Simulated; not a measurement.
## SiH3F: geometry relaxation

- system: SiH3F
- method: RKS PBE0-D4/def2-TZVP

Figures and captions count atoms from 1; the log counts them from 0 in places.

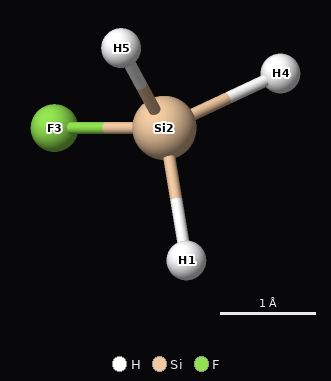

**Figure 1.** The structure as given in the input (ball-and-stick view, seen at a tilt; atoms are numbered from 1 in the order of the input).

## Input file
```yaml
crystal:
  periodic: [false, false, false]
  atoms:
    - {symbol: H, position_ang: [1.292594, -0.218986, 1.055557]}
    - {symbol: Si, position_ang: [1.847090, -1.088586, -0.006087]}
    - {symbol: F, position_ang: [0.818981, -1.103602, -1.236622]}
    - {symbol: H, position_ang: [2.002056, -2.481129, 0.476940]}
    - {symbol: H, position_ang: [3.142037, -0.562646, -0.499076]}
basis:
  gaussian: {orbitals: def2-TZVP}
hamiltonian: {xc: pbe0, dispersion: d4}
relax: {f_tol: 0.005, max_steps: 200}
```

Run as:
```bash
dft run in.yaml --threads 8 --pin off --events-out ev --progress --plain --max-ram 19148MiB
```

## Log
```
Functional definition: PBE0
  name "PBE0"
  cite "Adamo & Barone, J. Chem. Phys. 110, 6158 (1999) doi:10.1063/1.478522"
  cite "Perdew, Burke & Ernzerhof, Phys. Rev. Lett. 77, 3865 (1996) doi:10.1103/PhysRevLett.77.3865"
  parent pbe
  parameter a = 0.25
  parameter kappa = 0.804
  parameter beta = 0.06672455060314922
  exchange = (1 - a)*pbe_x(kappa = kappa, mu = beta*pi^2/3) + a*exact_x
  correlation = pbe_c(beta = beta)
556 factors; their error is unknown
mean field evaluation 1: about -10638.8719 eV, gradient 3.0e1 eV
mean field evaluation 2: about -10637.2524 eV, gradient 4.6e1 eV
mean field evaluation 4: about -10640.1049 eV, gradient 4.5e-1 eV
mean field evaluation 8: about -10640.1492 eV, gradient 3.5e-3 eV
mean field -10640.14916691 eV, -391.0182697318 hartree, gradient 4.4e-5 eV, S^2 0.000000; 0 other end points of the search recorded, 0 dependent functions left out
the calculation of the forces begins
reference -10640.14919133 eV, -391.0182706291 hartree; 13, 13 occupied and 73, 73 virtual orbitals, 556 factors
relax step   1: F+E_penalty+E_count = -10640.18760094 eV  Δ(F+E_penalty+E_count) = +0.000e0 eV  max|allowed force component| = 1.635e-1 eV/Å  Δτ_max = 0.0000 Å  (20 SCF iters, accepted)
these checks for a lower state are left out or cut short: starts, cluster_reference, orbital_swaps, neighbouring_geometries, increment
556 factors; their error is unknown
mean field evaluation 16: about -10640.1496 eV, gradient 2.2e-5 eV
mean field -10640.14956446 eV, -391.0182843415 hartree, gradient 1.8e-5 eV, S^2 0.000000; 0 other end points of the search recorded, 0 dependent functions left out
the calculation of the forces begins
reference -10640.14958888 eV, -391.0182852388 hartree; 13, 13 occupied and 73, 73 virtual orbitals, 556 factors
relax step   2: F+E_penalty+E_count = -10640.18800445 eV  Δ(F+E_penalty+E_count) = -4.035e-4 eV  max|allowed force component| = 6.868e-2 eV/Å  Δτ_max = 0.0048 Å  (25 SCF iters, accepted)
these checks for a lower state are left out or cut short: starts, cluster_reference, orbital_swaps, neighbouring_geometries, increment
556 factors; their error is unknown
mean field -10640.14934096 eV, -391.0182761282 hartree, gradient 1.7e-5 eV, S^2 0.000000; 0 other end points of the search recorded, 0 dependent functions left out
the calculation of the forces begins
reference -10640.14936536 eV, -391.0182770248 hartree; 13, 13 occupied and 73, 73 virtual orbitals, 556 factors
relax step   3: F+E_penalty+E_count = -10640.18778933 eV  Δ(F+E_penalty+E_count) = +2.151e-4 eV  max|allowed force component| = 1.050e-1 eV/Å  Δτ_max = 0.0059 Å  (25 SCF iters, rejected (line search))
these checks for a lower state are left out or cut short: starts, cluster_reference, orbital_swaps, neighbouring_geometries, increment
556 factors; their error is unknown
mean field evaluation 32: about -10640.1497 eV, gradient 1.0e-5 eV
mean field -10640.14967711 eV, -391.0182884814 hartree, gradient 1.0e-5 eV, S^2 0.000000; 0 other end points of the search recorded, 0 dependent functions left out
the calculation of the forces begins
reference -10640.14970153 eV, -391.0182893786 hartree; 13, 13 occupied and 73, 73 virtual orbitals, 556 factors
relax step   4: F+E_penalty+E_count = -10640.18812317 eV  Δ(F+E_penalty+E_count) = -1.187e-4 eV  max|allowed force component| = 2.798e-3 eV/Å  Δτ_max = 0.0017 Å  (20 SCF iters, accepted)
```

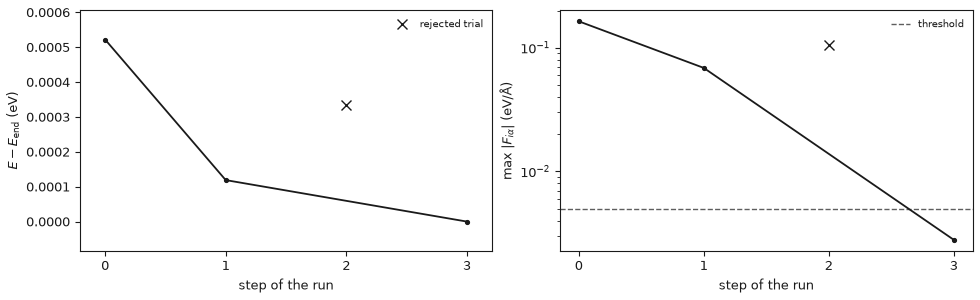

**Figure 2.** Progress of the relaxation, step by step (the first geometry is step 0 here and step 1 in the log). The energy falls by 0.001 eV in 3 geometry steps. Largest force component: 0.16 eV/Å at the start, 0.0028 eV/Å at the end. The line search rejected the trial step at point 2 (counted from 0) and went back. Si2 moves most after the best rigid fit: 0.005 Å. By element the largest moves are Si 0.005 Å, H 0.003 Å, F 0.002 Å. (Atoms are counted from 1 in the order of the input.)

```
556 factors; their error is unknown
mean field -10640.14967711 eV, -391.0182884814 hartree, gradient 1.0e-5 eV, S^2 0.000000; 1 other end points of the search recorded, 0 dependent functions left out
the calculation of the forces begins
reference -10640.14970153 eV, -391.0182893786 hartree; 13, 13 occupied and 73, 73 virtual orbitals, 556 factors
Total energy: -10640.18814759 eV, -391.0197022453 hartree
Atom 0 at     1.294321    -0.220846     1.053910 Å, force     0.000145     0.000061     0.000284 eV/Å
Atom 1 at     1.846617    -1.090740    -0.010922 Å, force    -0.002798     0.001129    -0.001024 eV/Å
Atom 2 at     0.817222    -1.102091    -1.235631 Å, force     0.000298    -0.000007     0.000334 eV/Å
Atom 3 at     2.002144    -2.480130     0.479798 Å, force     0.000816    -0.001196     0.000509 eV/Å
Atom 4 at     3.142454    -0.561141    -0.496443 Å, force     0.001538     0.000012    -0.000104 eV/Å
Dipole moment:     0.170147     0.001829     0.202338 e Å
```

## Trajectory as extended XYZ (Å, eV, eV/Å), 4 frames, from step=1 to step=4
```
5
Properties=species:S:1:pos:R:3:forces:R:3 step=1 energy=-10640.18760
H     1.2926   -0.2190    1.0556   -0.0044   0.0131   0.0209
Si    1.8471   -1.0886   -0.0061   -0.0511  -0.0522  -0.1635
F     0.8190   -1.1036   -1.2366    0.0558   0.0145   0.0943
H     2.0021   -2.4811    0.4769    0.0011   0.0144   0.0230
H     3.1420   -0.5626   -0.4991   -0.0014   0.0102   0.0253
5
Properties=species:S:1:pos:R:3:forces:R:3 step=2 energy=-10640.18800
H     1.2952   -0.2214    1.0539   -0.0041   0.0067   0.0083
Si    1.8477   -1.0910   -0.0102   -0.0537  -0.0030  -0.0687
F     0.8168   -1.1024   -1.2368    0.0498   0.0007   0.0596
H     2.0007   -2.4808    0.4806    0.0073   0.0032  -0.0024
H     3.1424   -0.5594   -0.4969    0.0008  -0.0077   0.0032
5
Properties=species:S:1:pos:R:3:forces:R:3 step=3 energy=-10640.18779 accepted=F
H     1.2931   -0.2209    1.0525    0.0026   0.0089   0.0205
Si    1.8471   -1.0907   -0.0102    0.0546   0.0006   0.0650
F     0.8202   -1.1020   -1.2320   -0.0883  -0.0009  -0.1050
H     2.0010   -2.4801    0.4784    0.0099  -0.0138   0.0146
H     3.1413   -0.5612   -0.4978    0.0212   0.0052   0.0050
5
Properties=species:S:1:pos:R:3:forces:R:3 step=4 energy=-10640.18812
H     1.2943   -0.2208    1.0539    0.0001   0.0001   0.0003
Si    1.8466   -1.0907   -0.0109   -0.0028   0.0011  -0.0010
F     0.8172   -1.1021   -1.2356    0.0003   0.0000   0.0003
H     2.0021   -2.4801    0.4798    0.0008  -0.0012   0.0005
H     3.1425   -0.5611   -0.4964    0.0015   0.0000  -0.0001
```

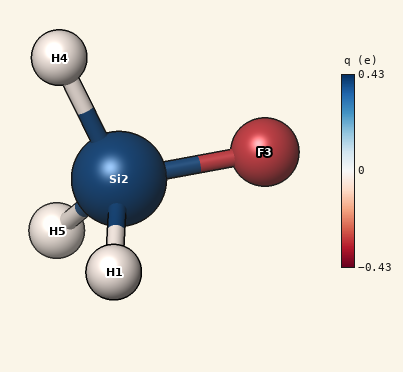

**Figure 3.** Mulliken charges, as the colour of each atom (ball-and-stick view, seen at a tilt; atoms are numbered from 1 in the order of the input; Mulliken charges depend strongly on the basis). By element: H −0.03, Si +0.41 and F −0.32 e.

## Results in brief

| quantity | value |
| --- | --- |
| outcome | converged |
| total energy | −10640.1881 eV |
| mean-field energy | −10640.1497 eV |
| dispersion energy | −0.0384 eV |
| SCF solution under orbital rotations | stable |
| largest force (length of the vector) at the end | 0.003 eV/Å |
| dipole moment | 1.27 D |
| hardware | 8 threads of AMD EPYC, 31 GiB of memory available, shared host |
| wall time | 0.6 s (CPU time 3.1 s) |
| peak memory | 0.46 GiB |
